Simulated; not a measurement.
# Charge state 0 of Lu_Ga in GaN (F-43m)

Aim: the structure, spin and electronic states of Lu_Ga in GaN (F-43m) with charge 0. The model is a cell of 54 host atoms with 1 Ga taken out and 1 Lu put in.

Calculated with an electronic-structure code; plane-wave PAW DFT, r2SCAN; relaxation and single points of a defect supercell.

## Step 1: Starting point

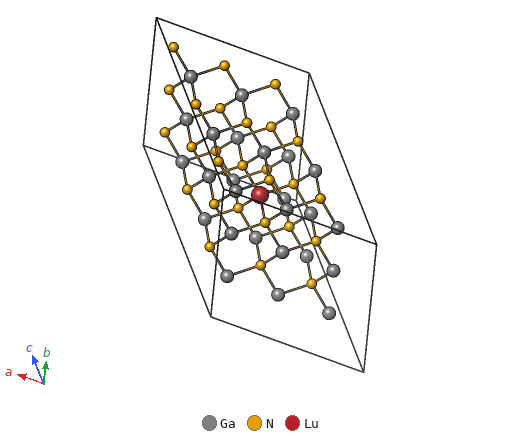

The cell as given, from a free direction (gallium grey, nitrogen orange, lutetium red).

The cell holds 54 atoms: 26 Ga, 27 N and 1 Lu. Cell: a = 9.542 Å, b = 9.542 Å, c = 9.542 Å, α = 60.0°, β = 60.0°, γ = 60.0°. It derives from GaN (space group F-43m). Nearest the centre at fractional (0.333, 0.667, 0.667): Lu35 at 0.00 Å, N30 at 1.95 Å, N18 at 1.95 Å, N34 at 1.95 Å, N36 at 1.95 Å, Ga33 at 3.18 Å, Ga17 at 3.18 Å, Ga29 at 3.18 Å.

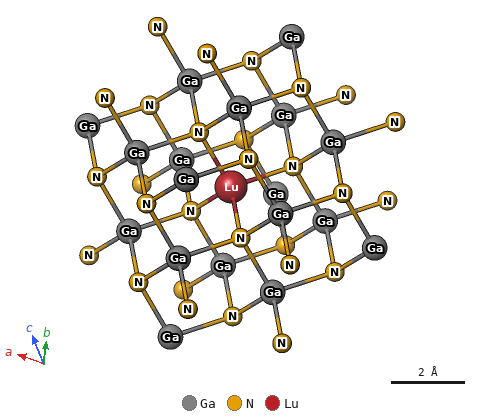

The atoms within 5 Å of the centre.

Structure file:

```xyz
54
Lattice="0.0000 6.7473 6.7473 6.7473 0.0000 6.7473 6.7473 6.7473 0.0000" Properties=species:S:1:pos:R:3 pbc="T T T"
Ga    0.0000    0.0000    0.0000
N     1.1245    1.1245    1.1245
Ga    2.2491    2.2491    0.0000
N     3.3736    3.3736    1.1245
Ga    4.4982    4.4982    0.0000
N     5.6227    5.6227    1.1245
Ga    2.2491    0.0000    2.2491
N     3.3736    1.1245    3.3736
Ga    4.4982    2.2491    2.2491
N     5.6227    3.3736    3.3736
Ga    6.7473    4.4982    2.2491
N     7.8718    5.6227    3.3736
Ga    4.4982    0.0000    4.4982
N     5.6227    1.1245    5.6227
Ga    6.7473    2.2491    4.4982
N     7.8718    3.3736    5.6227
Ga    8.9964    4.4982    4.4982
N    10.1209    5.6227    5.6227
Ga    0.0000    2.2491    2.2491
N     1.1245    3.3736    3.3736
Ga    2.2491    4.4982    2.2491
N     3.3736    5.6227    3.3736
Ga    4.4982    6.7473    2.2491
N     5.6227    7.8718    3.3736
Ga    2.2491    2.2491    4.4982
N     3.3736    3.3736    5.6227
Ga    4.4982    4.4982    4.4982
N     5.6227    5.6227    5.6227
Ga    6.7473    6.7473    4.4982
N     7.8718    7.8718    5.6227
Ga    4.4982    2.2491    6.7473
N     5.6227    3.3736    7.8718
Ga    6.7473    4.4982    6.7473
N     7.8718    5.6227    7.8718
Lu    8.9964    6.7473    6.7473
N    10.1209    7.8718    7.8718
Ga    0.0000    4.4982    4.4982
N     1.1245    5.6227    5.6227
Ga    2.2491    6.7473    4.4982
N     3.3736    7.8718    5.6227
Ga    4.4982    8.9964    4.4982
N     5.6227   10.1209    5.6227
Ga    2.2491    4.4982    6.7473
N     3.3736    5.6227    7.8718
Ga    4.4982    6.7473    6.7473
N     5.6227    7.8718    7.8718
Ga    6.7473    8.9964    6.7473
N     7.8718   10.1209    7.8718
Ga    4.4982    4.4982    8.9964
N     5.6227    5.6227   10.1209
Ga    6.7473    6.7473    8.9964
N     7.8718    7.8718   10.1209
Ga    8.9964    8.9964    8.9964
N    10.1209   10.1209   10.1209
```

The host's dielectric constants go in as inputs: 6.00 for the electrons alone, 10.56 with the ions, computed on the host (DFPT, PBEsol, on the r2SCAN cell), and a cell off the functional's own equilibrium shifts the ionic part.

The cell's shortest repeat is 9.5 Å.

## Step 2: Relaxing the atoms, r2SCAN

Each atom starts 0.05 Å or so off its site in a random direction: a symmetric start keeps its symmetry, and would miss off-centre moves and Jahn–Teller distortions. Forces are taken on a 2×2×2 shifted mesh.

q0.relax/input.yaml reads:

```yaml
crystal:
  lattice:
    - [0.0, 6.74729083, 6.74729083]
    - [6.74729083, 0.0, 6.74729083]
    - [6.74729083, 6.74729083, 0.0]
  atoms:
    - { symbol: Ga, position: [0.0, 0.0, 0.0] }
    - { symbol: "N", position: [0.08333333, 0.08333333, 0.08333333] }
    - { symbol: Ga, position: [0.0, 0.0, 0.33333333] }
    - { symbol: "N", position: [0.08333333, 0.08333333, 0.41666667] }
    - { symbol: Ga, position: [0.0, 0.0, 0.66666667] }
    - { symbol: "N", position: [0.08333333, 0.08333333, 0.75] }
    - { symbol: Ga, position: [0.0, 0.33333333, 0.0] }
    - { symbol: "N", position: [0.08333333, 0.41666667, 0.08333333] }
    - { symbol: Ga, position: [0.0, 0.33333333, 0.33333333] }
    - { symbol: "N", position: [0.08333333, 0.41666667, 0.41666667] }
    - { symbol: Ga, position: [0.0, 0.33333333, 0.66666667] }
    - { symbol: "N", position: [0.08333333, 0.41666667, 0.75] }
    - { symbol: Ga, position: [0.0, 0.66666667, 0.0] }
    - { symbol: "N", position: [0.08333333, 0.75, 0.08333333] }
    - { symbol: Ga, position: [0.0, 0.66666667, 0.33333333] }
    - { symbol: "N", position: [0.08333333, 0.75, 0.41666667] }
    - { symbol: Ga, position: [0.0, 0.66666667, 0.66666667] }
    - { symbol: "N", position: [0.08333333, 0.75, 0.75] }
    - { symbol: Ga, position: [0.33333333, 0.0, 0.0] }
    - { symbol: "N", position: [0.41666667, 0.08333333, 0.08333333] }
    - { symbol: Ga, position: [0.33333333, 0.0, 0.33333333] }
    - { symbol: "N", position: [0.41666667, 0.08333333, 0.41666667] }
    - { symbol: Ga, position: [0.33333333, 0.0, 0.66666667] }
    - { symbol: "N", position: [0.41666667, 0.08333333, 0.75] }
    - { symbol: Ga, position: [0.33333333, 0.33333333, 0.0] }
    - { symbol: "N", position: [0.41666667, 0.41666667, 0.08333333] }
    - { symbol: Ga, position: [0.33333333, 0.33333333, 0.33333333] }
    - { symbol: "N", position: [0.41666667, 0.41666667, 0.41666667] }
    - { symbol: Ga, position: [0.33333333, 0.33333333, 0.66666667] }
    - { symbol: "N", position: [0.41666667, 0.41666667, 0.75] }
    - { symbol: Ga, position: [0.33333333, 0.66666667, 0.0] }
    - { symbol: "N", position: [0.41666667, 0.75, 0.08333333] }
    - { symbol: Ga, position: [0.33333333, 0.66666667, 0.33333333] }
    - { symbol: "N", position: [0.41666667, 0.75, 0.41666667] }
    - { symbol: Lu, position: [0.33333333, 0.66666667, 0.66666667] }
    - { symbol: "N", position: [0.41666667, 0.75, 0.75] }
    - { symbol: Ga, position: [0.66666667, 0.0, 0.0] }
    - { symbol: "N", position: [0.75, 0.08333333, 0.08333333] }
    - { symbol: Ga, position: [0.66666667, 0.0, 0.33333333] }
    - { symbol: "N", position: [0.75, 0.08333333, 0.41666667] }
    - { symbol: Ga, position: [0.66666667, 0.0, 0.66666667] }
    - { symbol: "N", position: [0.75, 0.08333333, 0.75] }
    - { symbol: Ga, position: [0.66666667, 0.33333333, 0.0] }
    - { symbol: "N", position: [0.75, 0.41666667, 0.08333333] }
    - { symbol: Ga, position: [0.66666667, 0.33333333, 0.33333333] }
    - { symbol: "N", position: [0.75, 0.41666667, 0.41666667] }
    - { symbol: Ga, position: [0.66666667, 0.33333333, 0.66666667] }
    - { symbol: "N", position: [0.75, 0.41666667, 0.75] }
    - { symbol: Ga, position: [0.66666667, 0.66666667, 0.0] }
    - { symbol: "N", position: [0.75, 0.75, 0.08333333] }
    - { symbol: Ga, position: [0.66666667, 0.66666667, 0.33333333] }
    - { symbol: "N", position: [0.75, 0.75, 0.41666667] }
    - { symbol: Ga, position: [0.66666667, 0.66666667, 0.66666667] }
    - { symbol: "N", position: [0.75, 0.75, 0.75] }
  host:
    repeats: [3, 3, 3]
    atoms:
      - { symbol: Ga, position: [0.0, 0.0, 0.0] }
      - { symbol: "N", position: [0.25, 0.25, 0.25] }
basis:
  ecutwfc: 500
  xc_grid: 2
hamiltonian:
  xc: r2scan
  pseudopotentials: { kind: paw, paw: { folder: soft_1 } }
kpoints:
  mp_grid: { grid: [2, 2, 2], shift: [0.5, 0.5, 0.5] }
scf:
  occupations: { method: fixed }
  max_iter: 100
output:
  forces: true
  charged_corrections:
    epsilon: 6.0
    static_epsilon: 10.56
    defect_position: [0.333333, 0.666667, 0.666667]
relax:
  f_tol: 0.02
  max_steps: 80
  random_displacement: { amplitude: 0.05, seed: 29 }
checkpoint:
  write: "../q0.relax.run"
  compress: false
  write_wavefunctions: true
  write_every: 100000
```

The run is started by

```
$ dft run input.yaml --threads 8 --pin off --max-ram 15073MiB --backend cpu --events-out ev --progress --plain --runs-dir out
```

Numbers of over 12 decimals in the logs are rounded to 6 here.

The log of the run:

```text
[... repeated set-up lines and file paths are left out, and long positions are rounded to six places ...]
Engine: dft, x86_64-unknown-linux-gnu
Pseudopotentials: kind: paw
Pseudopotential: Ga, paw, valence charge 13, recommended cutoff 500 eV (meta_gga), soft_1/Ga.paw
Pseudopotential: N, paw, valence charge 5, recommended cutoff 500 eV (meta_gga), soft_1/N.paw
Pseudopotential: Lu, paw, valence charge 25, recommended cutoff 500 eV (meta_gga), soft_1/Lu.paw
Functional definition: r2SCAN
  parameter k0 = 0.174
  parameter k1 = 0.065
  parameter a1 = 4.9479
  exchange = r2scan_x(k0 = k0, k1 = k1, a1 = a1)
  correlation = r2scan_c
Crystal: 54 atoms, lattice volume = 614.353 Å³
Basis set: ecut = 500 eV, 15593 PW (Γ), exchange–correlation on 144×144×144 points (8 copies of the dense FFT grid, shifted against one another)
Bands: 303, of which v1, the nominal top of the filled ones, is band 249 counted from 1 (248 counted from 0)
Symmetry: 1 space group operations
k-points: 4 of 8 (time reversal used)
Non-local potential: Ga, projectors of the file, l = 0: 2, l = 1: 2, l = 2: 3, l = 3: 1
Non-local potential: N, projectors of the file, l = 0: 2, l = 1: 2, l = 2: 1
Non-local potential: Lu, projectors of the file, l = 0: 3, l = 1: 2, l = 2: 2, l = 3: 3
PAW form: soft (Blöchl's): semilocal exchange-correlation on the pseudo side does not see the compensation charge
PAW frozen core: Ga, regenerated for the run's functional (the file was generated under x = pbe(κ = 0.804, μ = 0.219515), c = pbe(β = 0.066725))
PAW frozen core: N, regenerated for the run's functional (the file was generated under x = pbe(κ = 0.804, μ = 0.219515), c = pbe(β = 0.066725))
PAW frozen core: Lu, regenerated for the run's functional (the file was generated under x = pbe(κ = 0.804, μ = 0.219515), c = pbe(β = 0.066725))
PAW one-centre angular grid: Ga, 590 points (default); XC on 160 Gauss nodes
PAW one-centre angular grid: N, 302 points (default); XC on 160 Gauss nodes
PAW one-centre angular grid: Lu, 974 points (default); XC on 160 Gauss nodes
Initial density: superposition of atomic densities (chi_scale 0.1, normalization cell, long waves kept (reshape's long-wave potential 0.22 eV rms))
Initial wavefunctions: pseudopotential atomic-orbital guess
Functional: x = r2scan, c = r2scan; τ floored in thin density (d = 2e-4 eV/Å³)
SCF iter   1: F=—  HF=-123734.527579 eV  |F-HF|=—  |Δ(HF+E_count)|=         —  Δρ=1.18e-1  dr2=8.81e1  dr2_τ=8.53e0  ethr=3.10e-3  ⟨swp⟩=5.0  Hψ=4240  notcnv=0  defer=188
preconditioner: auto → Resta (q_TF=auto, 2.634 Å⁻¹)  ε∞=4.6  [insulator: Δε(μ)=2.964 eV  Ē_g=17.564 eV  n_scr=180 (ndim 8)  ℏωp=33.4 eV  f_vac=0.000  ε∞_Penn≈4.6]
SCF iter   2: F=—  HF=-123715.260792 eV  |F-HF|=—  |Δ(HF+E_count)|=    1.93e1  Δρ=5.29e-2  dr2=1.41e1  dr2_τ=9.69e-1  ethr=3.10e-3  ⟨swp⟩=4.0  Hψ=2903  notcnv=0  defer=195
SCF iter   3: F=—  HF=-123715.905966 eV  |F-HF|=—  |Δ(HF+E_count)|=   6.45e-1  Δρ=2.26e-2  dr2=2.90e0  dr2_τ=1.62e-1  ethr=2.83e-3  ⟨swp⟩=4.0  Hψ=3045  notcnv=0  defer=199
SCF iter   4: F=—  HF=-123714.589732 eV  |F-HF|=—  |Δ(HF+E_count)|=    1.32e0  Δρ=1.30e-2  dr2=7.22e-1  dr2_τ=6.84e-2  ethr=5.83e-4  ⟨swp⟩=5.0  Hψ=3540  notcnv=0  defer=202
SCF iter   5: F=—  HF=-123714.523776 eV  |F-HF|=—  |Δ(HF+E_count)|=   6.60e-2  Δρ=4.30e-3  dr2=1.00e-1  dr2_τ=5.89e-3  ethr=1.45e-4  ⟨swp⟩=3.0  Hψ=2433  notcnv=0  defer=207
SCF iter   6: F=—  HF=-123714.551805 eV  |F-HF|=—  |Δ(HF+E_count)|=   2.80e-2  Δρ=2.51e-3  dr2=3.17e-2  dr2_τ=2.23e-3  ethr=2.01e-5  ⟨swp⟩=4.0  Hψ=2123  notcnv=0  defer=208
SCF iter   7: F=—  HF=-123714.548011 eV  |F-HF|=—  |Δ(HF+E_count)|=   3.79e-3  Δρ=6.70e-4  dr2=2.43e-3  dr2_τ=1.22e-4  ethr=6.36e-6  ⟨swp⟩=3.0  Hψ=2340  notcnv=0  defer=208
SCF iter   8: F=—  HF=-123714.547437 eV  |F-HF|=—  |Δ(HF+E_count)|=   5.74e-4  Δρ=4.10e-4  dr2=6.86e-4  dr2_τ=9.41e-6  ethr=4.87e-7  ⟨swp⟩=3.0  Hψ=2915  notcnv=0  defer=208
SCF iter   9: F=—  HF=-123714.547274 eV  |F-HF|=—  |Δ(HF+E_count)|=   1.63e-4  Δρ=2.13e-4  dr2=2.12e-4  dr2_τ=4.70e-6  ethr=1.38e-7  ⟨swp⟩=2.0  Hψ=2009  notcnv=0  defer=208
SCF iter  10: F=—  HF=-123714.547207 eV  |F-HF|=—  |Δ(HF+E_count)|=   6.67e-5  Δρ=7.75e-5  dr2=3.27e-5  dr2_τ=5.65e-6  ethr=4.25e-8  ⟨swp⟩=3.0  Hψ=3009  notcnv=0  defer=208
SCF iter  11: F=-123714.547200 eV  HF=-123714.547200 eV  |F-HF|=3.28e-7  |Δ(HF+E_count)|=   7.35e-6  Δρ=1.53e-5  dr2=1.04e-6  dr2_τ=8.80e-8  ethr=2.01e-9  ⟨swp⟩=6.0  Hψ=4616  notcnv=0
SCF 1 converged in 11 iterations: F = -123714.547200 eV  dr2 = 1.04e-6
  greatest PAW one-centre occupation: 0.998 electrons in one spin orbital (limit 2), on the Lu atom at site 34 (counted from 0), in its partial waves of l = 0
relax step   1: F+E_penalty+E_count = -123714.54720002 eV  Δ(F+E_penalty+E_count) = +0.000e0 eV  max|allowed force component| = 3.833e0 eV/Å  Δτ_max = 0.0000 Å  (11 SCF iters, dr2 threshold 1.00e-5 eV, accepted)
[... the SCF cycles and remarks between the steps are left out from here to the last step ...]
relax step   2: F+E_penalty+E_count = -123716.81002379 eV  Δ(F+E_penalty+E_count) = -2.263e0 eV  max|allowed force component| = 1.000e0 eV/Å  Δτ_max = 0.1533 Å  (7 SCF iters, dr2 threshold 1.00e-4 eV, accepted)
relax step   3: F+E_penalty+E_count = -123717.27648919 eV  Δ(F+E_penalty+E_count) = -4.665e-1 eV  max|allowed force component| = 1.998e-2 eV/Å  Δτ_max = 0.0430 Å  (7 SCF iters, dr2 threshold 6.25e-5 eV, accepted)
relax step   4: F+E_penalty+E_count = -123717.27649078 eV  Δ(F+E_penalty+E_count) = -1.586e-6 eV  max|allowed force component| = 2.001e-2 eV/Å  Δτ_max = 0.0000 Å  (4 SCF iters, accepted)
SCF iter   1: F=—  HF=-123717.276644 eV  |F-HF|=—  |Δ(HF+E_count)|=         —  Δρ=3.00e-4  dr2=2.17e-4  dr2_τ=5.58e-4  ethr=5.42e-7  ⟨swp⟩=4.2  Hψ=2749  notcnv=0  defer=208
SCF iter   2: F=—  HF=-123717.276830 eV  |F-HF|=—  |Δ(HF+E_count)|=   1.86e-4  Δρ=1.54e-4  dr2=5.09e-5  dr2_τ=1.62e-6  ethr=4.35e-8  ⟨swp⟩=2.0  Hψ=2322  notcnv=0  defer=208
SCF iter   3: F=—  HF=-123717.276739 eV  |F-HF|=—  |Δ(HF+E_count)|=   9.09e-5  Δρ=3.16e-5  dr2=5.53e-6  dr2_τ=7.48e-7  ethr=1.02e-8  ⟨swp⟩=2.0  Hψ=2015  notcnv=0  defer=207
SCF iter   4: F=—  HF=-123717.276740 eV  |F-HF|=—  |Δ(HF+E_count)|=   7.56e-7  Δρ=1.42e-5  dr2=1.07e-6  dr2_τ=1.51e-7  ethr=1.11e-9  ⟨swp⟩=3.0  Hψ=2533  notcnv=0  defer=208
SCF iter   5: F=—  HF=-123717.276740 eV  |F-HF|=—  |Δ(HF+E_count)|=   9.50e-8  Δρ=8.00e-6  dr2=3.40e-7  dr2_τ=2.13e-8  ethr=2.14e-10  ⟨swp⟩=3.0  Hψ=2531  notcnv=0  defer=207
SCF iter   6: F=-123717.276740 eV  HF=-123717.276740 eV  |F-HF|=1.19e-8  |Δ(HF+E_count)|=   1.94e-7  Δρ=3.05e-6  dr2=6.36e-8  dr2_τ=2.33e-9  ethr=2.01e-11  ⟨swp⟩=3.2  Hψ=5753  notcnv=0
SCF 5 converged in 6 iterations: F = -123717.276740 eV  dr2 = 6.36e-8
relax step   5: F+E_penalty+E_count = -123717.27674002 eV  Δ(F+E_penalty+E_count) = -2.492e-4 eV  max|allowed force component| = 1.422e-3 eV/Å  Δτ_max = 0.0018 Å  (6 SCF iters, accepted)
NSCF: frozen V_eff on 4 k-points
the band table was solved once a step of the walk had ended and its energy, with any forces and stress, was formed, with the checks that follow a solve (4714 applications of the Hamiltonian). They found nothing against the state; [...]
iter 1 solved again at ethr=1.28e-11 eV; its pass at ethr=3.10e-3 eV (dr2=6.35e-8 eV) is discarded
SCF iter   1: F=—  HF=-123717.276740 eV  |F-HF|=—  |Δ(HF+E_count)|=         —  Δρ=3.06e-6  dr2=6.36e-8  dr2_τ=2.33e-9  ethr=1.28e-11  ⟨swp⟩=2.0  Hψ=3388  notcnv=0
SCF iter   2: F=-123717.276740 eV  HF=-123717.276740 eV  |F-HF|=4.10e-9  |Δ(HF+E_count)|=   3.00e-9  Δρ=1.89e-6  dr2=2.73e-8  dr2_τ=5.86e-10  ethr=1.28e-11  ⟨swp⟩=4.8  Hψ=4233  notcnv=0
SCF 6 converged in 2 iterations: F = -123717.276740 eV  dr2 = 2.73e-8
NSCF: frozen V_eff on 4 k-points
the band table was solved once a step of the walk had ended and its energy, with any forces and stress, was formed, with the checks that follow a solve (3860 applications of the Hamiltonian). They found nothing against the state; [...]
SCF converged after 2 iterations
Free energy (F): -123717.276740 eV
Harris-Foulkes:  -123717.276740 eV  (|F-HF|=4.10e-9)
Internal energy: -123717.276740 eV  (E = F + TS)
E sigma→0 (E₀):  -123717.276740 eV
Fermi energy:    9.697053 eV
--- Per-component energies (eV) ---
  E_band       = -256.845917
  E_kinetic    = 6824.526145
  E_local      = -43735.042125  (includes V_loc(G=0)·N_el)
  E_nonlocal   = -670.510010
  E_hartree    = 26309.653964
  E_xc         = -3285.641766
  E_vxc        = -4022.791368  (∫ρ·V_xc dr)
  E_paw        = -63236.165946  (= ΣΔE_a)
  E_vpaw       = -11492.518978  (= ΣTr[D̂ρ^β])
  E_aug_tail   = 0.000465  (compensation charges beyond the density's cutoff)
  E_vtau       = 220.184979  (kinetic-family band-sum trace: ∫τ·v_τ [+ j·A + Jᵃ·Aᵃ] dr)
  E_ewald      = -45906.992625
  E_core_change = -17.104844  (= ΣΔE_core)
  E_smearing   = -0.000000  (= −TS)
  E_closure    = 0.000000  (closes the sum)
  Σ components = -123717.276740   (vs F -123717.276740, Δ=0.00e0)
--- Forces (eV/Å), atoms counted from 1 ---
  atom   1  Ga    -0.00002427    -0.00002784    -0.00005075
  atom   2  N      0.00006001     0.00003493     0.00008395
  [... 14 atoms left out ...]
  atom  17  Ga     0.00029346    -0.00027737    -0.00054468
  atom  18  N     -0.00008471    -0.00016103    -0.00024059
  [... 6 atoms left out ...]
  atom  25  Ga     0.00005549     0.00062476    -0.00051561
  [... 3 atoms left out ...]
  atom  29  Ga    -0.00056988    -0.00006966    -0.00031281
  atom  30  N      0.00045725     0.00023118     0.00030639
  [... 2 atoms left out ...]
  atom  33  Ga    -0.00071441    -0.00024025     0.00030815
  atom  34  N     -0.00011953    -0.00048992     0.00070109
  atom  35  Lu    -0.00141643    -0.00044597    -0.00097787
  atom  36  N      0.00122984     0.00100359     0.00102132
  [... 10 atoms left out ...]
  atom  47  Ga    -0.00065935     0.00083695     0.00041141
  [... 7 atoms left out ...]
  max |Σ_I F_I| component: 4.60e-3 eV/Å
--- Band table (eV) ---
  k-point 0: bands = ["-45.1329", "-15.5094", "-15.5094", "-15.5093", [... 295 left out ...] "19.1011", "19.1011", "19.1480", "19.4508"]
  k-point 1: bands = ["-45.1329", "-15.5094", "-15.5094", "-15.5092", [... 295 left out ...] "18.8571", "18.8839", "18.9689", "19.5293"]
  [... further k-points left out ...]
--- Relaxed structure (5 steps of the walk, 5 accepted, 0 SCFs on fresh bases) ---
  F+E_penalty+E_count = -123717.27674002 eV   max|allowed force component| = 1.422e-3 eV/Å
  atoms:
    - { symbol: Ga, position: [-0.000196, 0.000350, -0.000477] }
    - { symbol: N, position: [0.083287, 0.083659, 0.082829] }
    [... 14 atoms left out ...]
    - { symbol: Ga, position: [-0.004117, 0.667570, 0.666735] }
    - { symbol: N, position: [0.061899, 0.757461, 0.756626] }
    [... 6 atoms left out ...]
    - { symbol: Ga, position: [0.333621, 0.329829, 0.002405] }
    [... 3 atoms left out ...]
    - { symbol: Ga, position: [0.333618, 0.329823, 0.666737] }
    - { symbol: N, position: [0.423498, 0.395855, 0.756618] }
    [... 2 atoms left out ...]
    - { symbol: Ga, position: [0.333617, 0.667566, 0.329001] }
    - { symbol: N, position: [0.423501, 0.757448, 0.395032] }
    - { symbol: Lu, position: [0.333084, 0.667047, 0.666216] }
    - { symbol: N, position: [0.423500, 0.757433, 0.756612] }
    [... 10 atoms left out ...]
    - { symbol: Ga, position: [0.669281, 0.329837, 0.666735] }
    [... 7 atoms left out ...]
```

It took 86 s on 8 threads of INTEL XEON PLATINUM 8581C at 2.10GHz (Emerald Rapids), shared host; peak memory 5.6 GiB; 11 min of CPU time.

(Part 1 of 2 ends here.)

[Logs are printed without paths, hosts, clocks, repeated set-up lines and the standing remarks that a program may print on its own settings, such as how far it seeks lower states.]

[Hosts, paths, dates, database ids (printed as entryN), source tags and the programs' standing remarks are cut or masked in the printed files.]

[A defect's name tells the site on which it was built; relaxed atoms can leave that site.]

[For some hosts the program warned that the k-mesh of the response run may be too coarse for force constants and the static dielectric constant; such warnings are not shown here.]
